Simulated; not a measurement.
## LaAl4 with a Al vacancy: unfolded bands

Wanted: the spectral function A(k,E) of LaAl4 with a Al vacancy along the parent's path. Spin–orbit coupling is left out of the bands throughout.

Program: an electronic-structure code. Level of theory: DFT, PBEsol+U, plane-wave PAW, default files, scalar-relativistic. Results are calculated unless marked as measured.

### Step 1. The host crystal

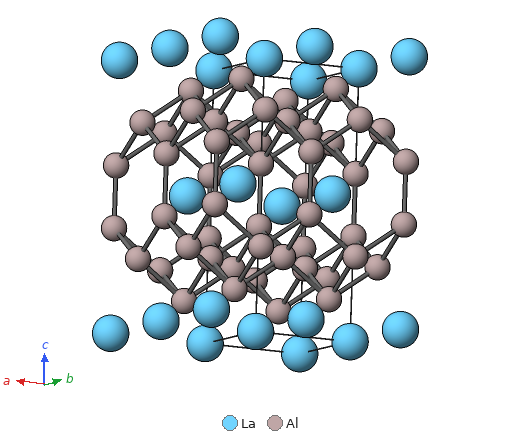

The starting structure, seen from a free direction (lanthanum blue, aluminium light grey). 2×2×1 cells are drawn. This picture shows the conventional cell, with its axes. Some periodic images of atoms are drawn too.

### Step 2. The host crystal

The perfect host is the reference for the supercell.

input.yaml

```yaml
crystal:
  lattice:
    - [-2.16894807, 2.1800941467, 5.5901744]
    - [2.16894807, -2.1800941467, 5.5901744]
    - [2.16894807, 2.1800941467, -5.5901744]
  atoms:
    - { symbol: La, position: [0.0, 0.0, 0.0] }
    - { symbol: Al, position: [0.7505731, 0.2505731, 0.5] }
    - { symbol: Al, position: [0.2494269, 0.7494269, 0.5] }
    - { symbol: Al, position: [0.38507454, 0.38507454, 0.0] }
    - { symbol: Al, position: [0.61492546, 0.61492546, 0.0] }
kpoints:
  mp_grid: { grid: [8, 8, 8] }
scf:
  occupations: { method: fermi_dirac, width: 0.05 }
  n_extra_bands: 4
hamiltonian:
  xc: pbesol
  pseudopotentials: { kind: paw }
  hubbard: [{ species: La, l: f, u_eff: 6 }]
output:
  forces: true
  stress: true
```

On the command line:

```console
$ dft run input.yaml --threads 4 --pin off --max-ram 12288MiB --backend cpu --events-out ev --progress --plain --runs-dir out
```

Numbers of over 12 decimals in the logs are rounded to 6 here.

The program printed:

```text
basis.fft_grid_basis auto: the FFT boxes are laid along the combinations [[1, 0, 1], [0, 1, 1], [0, 0, 1]] of the cell's own vectors, 4.360, 4.338 and 6.380 Å long. The dense box has 30×30×45 points. Along the cell's own vectors, as sized, it would have 45×45×45, 2.25 times as many. Of the 8 symmetry operations that the crystal satisfies within crystal.symmetry.tolerance (time reversal apart; of a slab, those that ke [...]
La: projections on atomic orbitals take those of the free atom [Kr 4d10] 4f0 5s2 5p6 5d1 6s2, of charge +0.00 (hamiltonian.pseudopotentials.projection_atoms); the dataset's partial waves leave at most 1.9e-5 of an orbital's norm unspanned inside its sphere
Al: projections on atomic orbitals take those of the free atom [Ne] 3s2 3p1, of charge +0.00 (hamiltonian.pseudopotentials.projection_atoms); the dataset's partial waves leave at most 3.3e-8 of an orbital's norm unspanned inside its sphere
scf.n_extra_bands = 4 over 12 filled bands (N_el = 23.0): the run solves 16 bands
Engine: dft, x86_64-unknown-linux-gnu
Pseudopotentials: kind: paw
Pseudopotential: La, paw, valence charge 11, recommended cutoff 420 eV (normal), La.paw
Pseudopotential: Al, paw, valence charge 3, recommended cutoff 420 eV (normal), Al.paw
Functional definition: PBEsol
  exchange = pbesol_x
  correlation = pbesol_c
Crystal: 5 atoms, lattice volume = 105.733 Å³
Basis set: ecut = 420 eV, 2079 PW (Γ), FFT grids on a1+a3, a2+a3, a3, exchange–correlation on 60×60×90 points (8 copies of the dense FFT grid, shifted against one another)
Bands: 16, of which v1, the nominal top of the filled ones, is band 12 counted from 1 (11 counted from 0)
Symmetry: 8 space group operations
Space group: Immm (ITA 71), of the structure as read, at distance tolerance 4.7e-5 Å
k-points: 95 of 512
Non-local potential: La, projectors of the file, l = 0: 3, l = 1: 2, l = 2: 2, l = 3: 3
Non-local potential: Al, projectors of the file, l = 0: 2, l = 1: 2, l = 2: 1
PAW form: soft (Blöchl's): semilocal exchange-correlation on the pseudo side does not see the compensation charge
PAW frozen core: La, regenerated for the run's functional, and the local potential with it (the file was generated under x = pbe(κ = 0.804, μ = 0.219515), c = pbe(β = 0.066725))
PAW frozen core: Al, regenerated for the run's functional, and the local potential with it (the file was generated under x = pbe(κ = 0.804, μ = 0.219515), c = pbe(β = 0.066725))
PAW one-centre angular grid: La, 590 points (default); XC on 64 Gauss nodes
PAW one-centre angular grid: Al, 110 points (default); XC on 64 Gauss nodes
Initial density: superposition of atomic densities (chi_scale 0.1, normalization cell, long waves of neutral atoms under a Hubbard term (reshape's long-wave potential 0.00 eV rms, cloud 3.28 Å wide))
Initial wavefunctions: pseudopotential atomic-orbital guess
Functional: x = pbesol(κ = 0.804, μ = 0.123457), c = pbesol(β = 0.046)
SCF iter   1: F=—  HF=-8261.147378 eV  |F-HF|=—  |Δ(HF+E_count)|=         —  Δρ=2.38e-2  dr2=9.46e-1  ethr=3.10e-3  ⟨swp⟩=8.3  Hψ=10552  notcnv=0
preconditioner: auto → Kerker (q_TF=auto, 2.116 Å⁻¹)  [metal: Δε(μ)=0.013 eV  Ē_g=5.362 eV  σ=0.050 eV  W_gap=0.07  n_scr=14 (ndim 8)  ℏωp=14.0 eV  f_vac=0.000  D(μ)=2.65/eV (n_scr^D=14)]
SCF iter   2: F=—  HF=-8260.945394 eV  |F-HF|=—  |Δ(HF+E_count)|=   2.02e-1  Δρ=1.48e-2  dr2=3.42e-1  ethr=3.10e-3  ⟨swp⟩=2.3  Hψ=2635  notcnv=0
SCF iter   3: F=—  HF=-8260.812787 eV  |F-HF|=—  |Δ(HF+E_count)|=   1.33e-1  Δρ=1.85e-3  dr2=3.48e-3  ethr=1.49e-3  ⟨swp⟩=3.9  Hψ=3198  notcnv=0
SCF iter   4: F=—  HF=-8260.811426 eV  |F-HF|=—  |Δ(HF+E_count)|=   1.36e-3  Δρ=2.14e-4  dr2=6.49e-5  ethr=1.51e-5  ⟨swp⟩=2.4  Hψ=2533  notcnv=0
SCF iter   5: F=—  HF=-8260.811407 eV  |F-HF|=—  |Δ(HF+E_count)|=   1.90e-5  Δρ=4.83e-5  dr2=3.43e-6  ethr=2.82e-7  ⟨swp⟩=2.3  Hψ=2518  notcnv=0
SCF iter   6: F=—  HF=-8260.811406 eV  |F-HF|=—  |Δ(HF+E_count)|=   3.62e-7  Δρ=1.04e-5  dr2=1.68e-7  ethr=1.49e-8  ⟨swp⟩=2.5  Hψ=2563  notcnv=0
SCF iter   7: F=-8260.811406 eV  HF=-8260.811406 eV  |F-HF|=3.05e-9  |Δ(HF+E_count)|=   2.71e-8  Δρ=1.71e-6  dr2=5.41e-9  ethr=4.35e-10  ⟨swp⟩=4.9  Hψ=5518  notcnv=0
SCF 1 converged in 7 iterations: F = -8260.811406 eV  dr2 = 5.41e-9
  greatest PAW one-centre occupation: 0.972 electrons in one spin orbital (limit 2), on the La atom at site 0 (counted from 0), in its partial waves of l = 0
SCF converged after 7 iterations
Free energy (F): -8260.811406 eV
Harris-Foulkes:  -8260.811406 eV  (|F-HF|=3.05e-9)
Internal energy: -8260.791583 eV  (E = F + TS)
E sigma→0 (E₀):  -8260.801495 eV
Entropy (-TS):   -0.019823 eV (-3.965 meV/atom)
Fermi energy:    8.761811 eV
--- Per-component energies (eV) ---
  E_band       = -23.758406
  E_kinetic    = 282.221127
  E_local      = -393.115984  (includes V_loc(G=0)·N_el)
  E_nonlocal   = 136.998415
  E_hartree    = 145.612777
  E_xc         = -295.363542
  E_vxc        = -263.031882  (∫ρ·V_xc dr)
  E_hubbard    = 0.175532  (on-site DFT+U / exact-exchange correction)
  E_vhub       = 0.174692  (the Hubbard potential's part of the band-sum identity)
  E_paw        = -7146.578609  (= ΣΔE_a)
  E_vpaw       = -78.229499  (= ΣTr[D̂ρ^β])
  E_aug_tail   = -0.000010  (compensation charges beyond the density's cutoff)
  E_ewald      = -990.987354
  E_core_change = 0.246066  (= ΣΔE_core)
  E_smearing   = -0.019823  (= −TS)
  E_closure    = -0.000000  (closes the sum)
  Σ components = -8260.811406   (vs F -8260.811406, Δ=0.00e0)
--- Forces (eV/Å), atoms counted from 1 ---
  atom   1  La     0.00000000    -0.00000000    -0.00000000
  atom   2  Al     0.00000000     0.00000000    -0.00461726
  atom   3  Al    -0.00000000    -0.00000000     0.00461726
  atom   4  Al     0.00000000     0.00000000     0.14540709
  atom   5  Al    -0.00000000    -0.00000000    -0.14540709
  max |Σ_I F_I| component: 1.18e-30 eV/Å
--- Stress (GPa, compression-positive) ---
       -1.016716       0.000000      -0.000000
        0.000000      -1.237358       0.000000
       -0.000000       0.000000       0.185042
  P = ⅓ Tr σ = -0.6897 GPa (-6.897 kbar)
Occupation matrices written to <dir>
```

The job ended after 3 s (4 threads of Intel Xeon Platinum 8488C (Sapphire Rapids), shared host; peak memory 0.75 GiB).

Numbers from this step:

* free energy: -8260.8114 eV
* energy at zero smearing: -8260.8015 eV
* smearing term TS: 0.01982 eV
* Fermi energy: 8.762 eV
* symmetry operations: 8
* pressure: -0.6897 GPa

Forces of up to 0.15 eV/Å remain, so this geometry is not at rest at this level.

### Step 3. Relaxing the atoms

System of this step: La4Al15. The cell holds 19 atoms: 4 La and 15 Al. Its edges and angles: a = 6.150 Å, b = 8.851 Å, c = 8.851 Å, α = 78.3°, β = 69.9°, γ = 69.9°. It derives from LaAl4. How the cell was made: vacancy; removed: Al. Nearest the centre at fractional (0.625, 0.874, 0.376): Al18 at 2.65 Å, Al19 at 2.65 Å, Al13 at 2.65 Å, Al12 at 2.65 Å, Al8 at 3.08 Å, Al11 at 3.08 Å, Al9 at 3.08 Å, La3 at 3.53 Å.

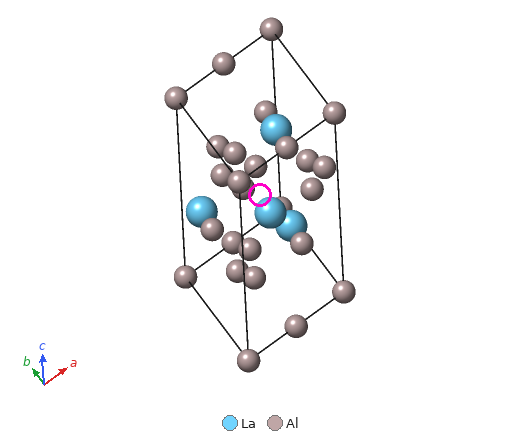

The cell of this step (lanthanum blue, aluminium light grey). A ring marks the centre wherever it is empty. Some periodic images of atoms are drawn too.

Atoms near a foreign or missing neighbour move off the ideal sites, so they are relaxed first.

input.yaml

```yaml
crystal:
  lattice:
    - [4.33789614, -4.3601882934, 0.0]
    - [6.50684421, 2.1800941467, -5.5901744]
    - [6.50684421, 2.1800941467, 5.5901744]
  atoms:
    - { symbol: La, position: [0.0, 0.0, 0.0] }
    - { symbol: La, position: [0.25, 0.25, 0.25] }
    - { symbol: La, position: [0.5, 0.5, 0.5] }
    - { symbol: La, position: [0.75, 0.75, 0.75] }
    - { symbol: Al, position: [0.875, 0.1244269, 0.6255731] }
    - { symbol: Al, position: [0.125, 0.3744269, 0.8755731] }
    - { symbol: Al, position: [0.375, 0.6244269, 0.1255731] }
    - { symbol: Al, position: [0.125, 0.8755731, 0.3744269] }
    - { symbol: Al, position: [0.375, 0.1255731, 0.6244269] }
    - { symbol: Al, position: [0.625, 0.3755731, 0.8744269] }
    - { symbol: Al, position: [0.875, 0.6255731, 0.1244269] }
    - { symbol: Al, position: [0.0, 0.61492546, 0.38507454] }
    - { symbol: Al, position: [0.25, 0.86492546, 0.63507454] }
    - { symbol: Al, position: [0.5, 0.11492546, 0.88507454] }
    - { symbol: Al, position: [0.75, 0.36492546, 0.13507454] }
    - { symbol: Al, position: [0.0, 0.38507454, 0.61492546] }
    - { symbol: Al, position: [0.25, 0.63507454, 0.86492546] }
    - { symbol: Al, position: [0.5, 0.88507454, 0.11492546] }
    - { symbol: Al, position: [0.75, 0.13507454, 0.36492546] }
kpoints:
  mp_grid: { grid: [6, 4, 4] }
scf:
  occupations: { method: fermi_dirac, width: 0.05 }
  n_extra_bands: 21
hamiltonian:
  xc: pbesol
  pseudopotentials: { kind: paw }
  hubbard: [{ species: La, l: f, u_eff: 6 }]
output:
  forces: true
relax:
  f_tol: 0.04
  max_steps: 40
```

The program printed:

```text
[...]
Crystal: 19 atoms, lattice volume = 422.931 Å³
Basis set: ecut = 420 eV, 8283 PW (Γ), exchange–correlation on 90×120×120 points (8 copies of the dense FFT grid, shifted against one another)
Bands: 66, of which v1, the nominal top of the filled ones, is band 45 counted from 1 (44 counted from 0)
Symmetry: 2 space group operations
[...]
k-points: 34 of 96 (time reversal used)
[...]
SCF iter   1: F=—  HF=-32519.143384 eV  |F-HF|=—  |Δ(HF+E_count)|=         —  Δρ=2.36e-2  dr2=4.29e0  ethr=3.10e-3  ⟨swp⟩=7.4  Hψ=12088  notcnv=0  defer=26
[...]
SCF iter   6: F=-32517.699348 eV  HF=-32517.699360 eV  |F-HF|=1.17e-5  |Δ(HF+E_count)|=   4.44e-5  Δρ=4.30e-5  dr2=2.62e-5  ethr=4.49e-8  ⟨swp⟩=4.3  Hψ=8595  notcnv=0
SCF 1 converged in 6 iterations: F = -32517.699348 eV  dr2 = 2.62e-5
[...]
relax step   1: F+E_penalty+E_count = -32517.69934836 eV  Δ(F+E_penalty+E_count) = +0.000e0 eV  max|allowed force component| = 5.528e-1 eV/Å  Δτ_max = 0.0000 Å  (6 SCF iters, dr2 threshold 4.00e-5 eV, accepted)
[...]
iter 1 solved again at ethr=1.16e-4 eV; its pass at ethr=3.10e-3 eV (dr2=1.03e-1 eV) is discarded
[...]
SCF iter   5: F=-32518.033490 eV  HF=-32518.033490 eV  |F-HF|=1.67e-7  |Δ(HF+E_count)|=   4.21e-6  Δρ=1.58e-5  dr2=1.54e-6  ethr=2.15e-8  ⟨swp⟩=5.0  Hψ=7233  notcnv=0
SCF 2 converged in 5 iterations: F = -32518.033490 eV  dr2 = 1.54e-6
relax step   2: F+E_penalty+E_count = -32518.03348966 eV  Δ(F+E_penalty+E_count) = -3.341e-1 eV  max|allowed force component| = 2.611e-1 eV/Å  Δτ_max = 0.1948 Å  (5 SCF iters, dr2 threshold 1.91e-5 eV, accepted)
SCF iter   1: F=—  HF=-32518.204094 eV  |F-HF|=—  |Δ(HF+E_count)|=         —  Δρ=3.99e-3  dr2=1.69e-1  ethr=1.05e-3  ⟨swp⟩=6.2  Hψ=7566  notcnv=0  defer=144
[...]
SCF iter   5: F=-32518.161358 eV  HF=-32518.161358 eV  |F-HF|=5.69e-7  |Δ(HF+E_count)|=   7.51e-6  Δρ=1.56e-5  dr2=1.54e-6  ethr=4.79e-9  ⟨swp⟩=4.1  Hψ=8870  notcnv=0
SCF 3 converged in 5 iterations: F = -32518.161358 eV  dr2 = 1.54e-6
[...]
relax step   3: F+E_penalty+E_count = -32518.16135763 eV  Δ(F+E_penalty+E_count) = -1.279e-1 eV  max|allowed force component| = 1.048e-1 eV/Å  Δτ_max = 0.1821 Å  (5 SCF iters, dr2 threshold 4.26e-6 eV, accepted)
[...]
relax step   4: F+E_penalty+E_count = -32518.18659885 eV  Δ(F+E_penalty+E_count) = -2.524e-2 eV  max|allowed force component| = 3.468e-2 eV/Å  Δτ_max = 0.2000 Å  (6 SCF iters, dr2 threshold 1.77e-6 eV, accepted)
[...]
SCF iter   2: F=-32518.186599 eV  HF=-32518.186599 eV  |F-HF|=4.95e-8  |Δ(HF+E_count)|=   1.75e-8  Δρ=2.57e-6  dr2=8.30e-8  ethr=1.12e-10  ⟨swp⟩=3.1  Hψ=6507  notcnv=0
SCF 5 converged in 2 iterations: F = -32518.186599 eV  dr2 = 8.30e-8
relax step   5: F+E_penalty+E_count = -32518.18659891 eV  Δ(F+E_penalty+E_count) = -5.495e-8 eV  max|allowed force component| = 3.470e-2 eV/Å  Δτ_max = 0.0000 Å  (2 SCF iters, accepted)
SCF converged after 2 iterations
Free energy (F): -32518.186599 eV
[...]
Internal energy: -32518.109046 eV  (E = F + TS)
E sigma→0 (E₀):  -32518.147822 eV
Entropy (-TS):   -0.077553 eV (-4.082 meV/atom)
Fermi energy:    8.299156 eV
[...]
--- Forces (eV/Å), atoms counted from 1 ---
  atom   1  La    -0.01428230    -0.02111085     0.02086294
  atom   2  La     0.01428230     0.02111085     0.02086294
  atom   3  La     0.00136616    -0.01529479    -0.01680253
  atom   4  La    -0.00136616     0.01529479    -0.01680253
  atom   5  Al     0.01649972     0.01482895    -0.02199991
  atom   6  Al    -0.00000000     0.00000000    -0.01476631
  atom   7  Al    -0.01649972    -0.01482895    -0.02199991
  atom   8  Al     0.00000000    -0.00000000    -0.01566744
  atom   9  Al    -0.00278169     0.01635532     0.00165904
  atom  10  Al     0.00000000    -0.00000000    -0.00572824
  atom  11  Al     0.00278169    -0.01635532     0.00165904
  atom  12  Al    -0.01858033    -0.00348872     0.01432744
  atom  13  Al     0.01858033     0.00348872     0.01432744
  atom  14  Al     0.00690387    -0.02420497     0.00169324
  atom  15  Al    -0.00690387     0.02420497     0.00169324
  atom  16  Al    -0.02035198    -0.00627233    -0.00941474
  atom  17  Al     0.02035198     0.00627233    -0.00941474
  atom  18  Al    -0.03469691    -0.00031591     0.02771408
  atom  19  Al     0.03469691     0.00031591     0.02771408
  max |Σ_I F_I| component: 8.28e-5 eV/Å
Occupation matrices written to <dir>
--- Relaxed structure (5 steps of the walk, 5 accepted, 0 SCFs on fresh bases) ---
  F+E_penalty+E_count = -32518.18659891 eV   max|allowed force component| = 3.470e-2 eV/Å
  atoms:
    - { symbol: La, position: [0.018147, 0.000145423, -0.0090186] }
    - { symbol: La, position: [0.231853, 0.259019, 0.249855] }
    - { symbol: La, position: [0.491059, 0.495680, 0.497902] }
    - { symbol: La, position: [0.758941, 0.752098, 0.754320] }
    - { symbol: Al, position: [0.875961, 0.120290, 0.617657] }
    - { symbol: Al, position: [0.125000, 0.374345, 0.875655] }
    - { symbol: Al, position: [0.374039, 0.632343, 0.129710] }
    - { symbol: Al, position: [0.125000, 0.876583, 0.373417] }
    - { symbol: Al, position: [0.367079, 0.137592, 0.636705] }
    - { symbol: Al, position: [0.625000, 0.375147, 0.874853] }
    - { symbol: Al, position: [0.882921, 0.613295, 0.112408] }
    - { symbol: Al, position: [-0.064393, 0.651679, 0.384416] }
    - { symbol: Al, position: [0.314393, 0.865584, 0.598321] }
    - { symbol: Al, position: [0.509906, 0.103743, 0.899579] }
    - { symbol: Al, position: [0.740094, 0.350421, 0.146257] }
    - { symbol: Al, position: [-0.010735, 0.396483, 0.605668] }
    - { symbol: Al, position: [0.260735, 0.644332, 0.853517] }
    - { symbol: Al, position: [0.537837, 0.890616, 0.163821] }
    - { symbol: Al, position: [0.712163, 0.086179, 0.359384] }
```

Run time: 71 s. Hardware: 4 threads; peak memory 2.2 GiB.

This run has no spin polarisation although its electron count is odd.

Relaxation path:

```csv
step,energy less that of the first step (eV),largest force component (eV/Å)
1,0.0000,0.5528
2,-0.3341,0.2611
3,-0.4620,0.1048
4,-0.4873,0.0347
5,-0.4873,0.0347
```

The run keeps the 2 symmetry operations that it works with, so distortions that break them were not tested.

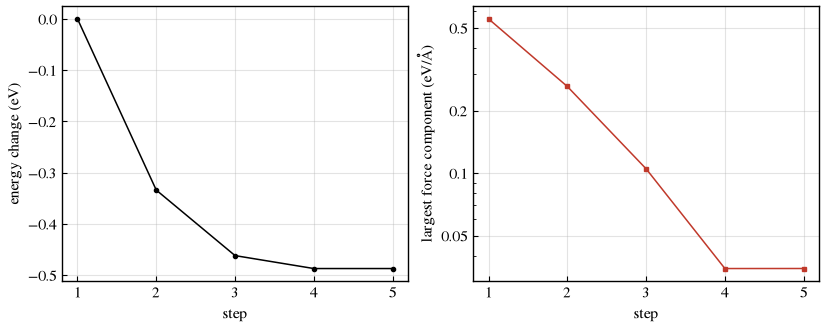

Energy and largest force along the relaxation.

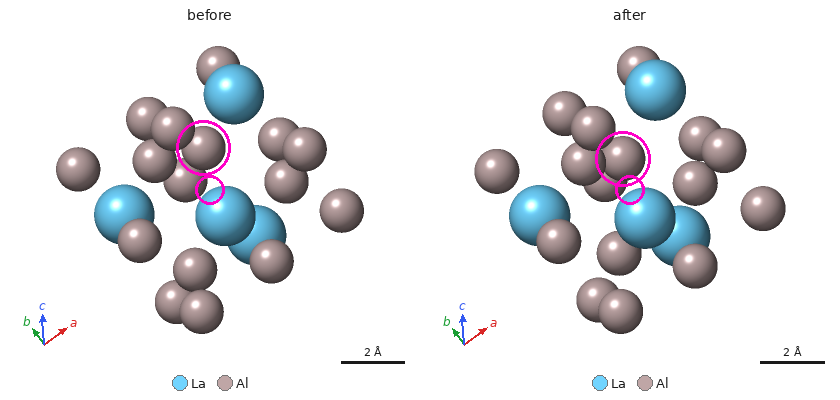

Before and after: the atoms that start within 5 Å of the centre. Al19, which moves most, is ringed if it is among them. A ring with no atom in it marks the empty centre.

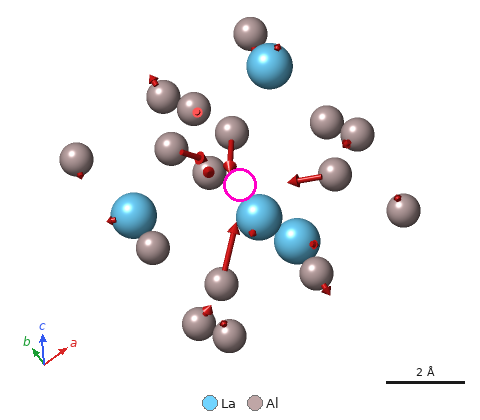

Displacements in the relaxation near the centre, exaggerated; the longest in the cell stands for 0.57 Å. A ring marks the centre wherever it is empty.

The atoms that moved most (Å):

```csv
atom,dx,dy,dz,length
Al19,-0.518,0.046,0.242,0.574
Al18,0.518,-0.046,0.242,0.574
Al12,-0.044,0.359,-0.209,0.418
Al13,0.044,-0.359,-0.209,0.418
Al15,-0.065,0.036,0.144,0.162
Al14,0.065,-0.036,0.144,0.162
Al9,0.124,0.088,0.001,0.152
Al11,-0.124,-0.088,0.001,0.152
```

Final coordinates:

```cif
data_structure
_symmetry_space_group_name_H-M 'P 1'
_symmetry_Int_Tables_number 1
_cell_length_a 6.1505
_cell_length_b 8.8511
_cell_length_c 8.8511
_cell_angle_alpha 78.334
_cell_angle_beta 69.887
_cell_angle_gamma 69.887
_cell_volume 422.93
loop_
_atom_site_label
_atom_site_type_symbol
_atom_site_fract_x
_atom_site_fract_y
_atom_site_fract_z
_atom_site_occupancy
La1 La 0.01815 0.00015 0.99098 1
La2 La 0.23185 0.25902 0.24985 1
La3 La 0.49106 0.49568 0.49790 1
La4 La 0.75894 0.75210 0.75432 1
Al5 Al 0.87596 0.12029 0.61766 1
Al6 Al 0.12500 0.37435 0.87565 1
Al7 Al 0.37404 0.63234 0.12971 1
Al8 Al 0.12500 0.87658 0.37342 1
Al9 Al 0.36708 0.13759 0.63671 1
Al10 Al 0.62500 0.37515 0.87485 1
Al11 Al 0.88292 0.61329 0.11241 1
Al12 Al 0.93561 0.65168 0.38442 1
Al13 Al 0.31439 0.86558 0.59832 1
Al14 Al 0.50991 0.10374 0.89958 1
Al15 Al 0.74009 0.35042 0.14626 1
Al16 Al 0.98926 0.39648 0.60567 1
Al17 Al 0.26074 0.64433 0.85352 1
Al18 Al 0.53784 0.89062 0.16382 1
Al19 Al 0.71216 0.08618 0.35938 1
```

Numbers from this step:

```
free energy             : -32518.1866 eV
energy at zero smearing : -32518.1478 eV
smearing term TS        : 0.07755 eV
Fermi energy            : 8.299 eV
symmetry operations     : 2
```

The relaxation ends 26 meV an atom lower, with a largest force component of 0.035 eV/Å.

(Part 1 of 2 ends here.)

[Logs are printed without paths, hosts, clocks, repeated set-up lines and the standing remarks that a program may print on its own settings, such as how far it seeks lower states.]

[Hosts, paths, dates, database ids (printed as entryN), source tags and the programs' standing remarks are cut or masked in the printed files.]

[Maps of the electrostatic potential energy from the program leave out the sawtooth potential of an applied field or a dipole correction, so their vacuum need not be flat; work functions include it.]
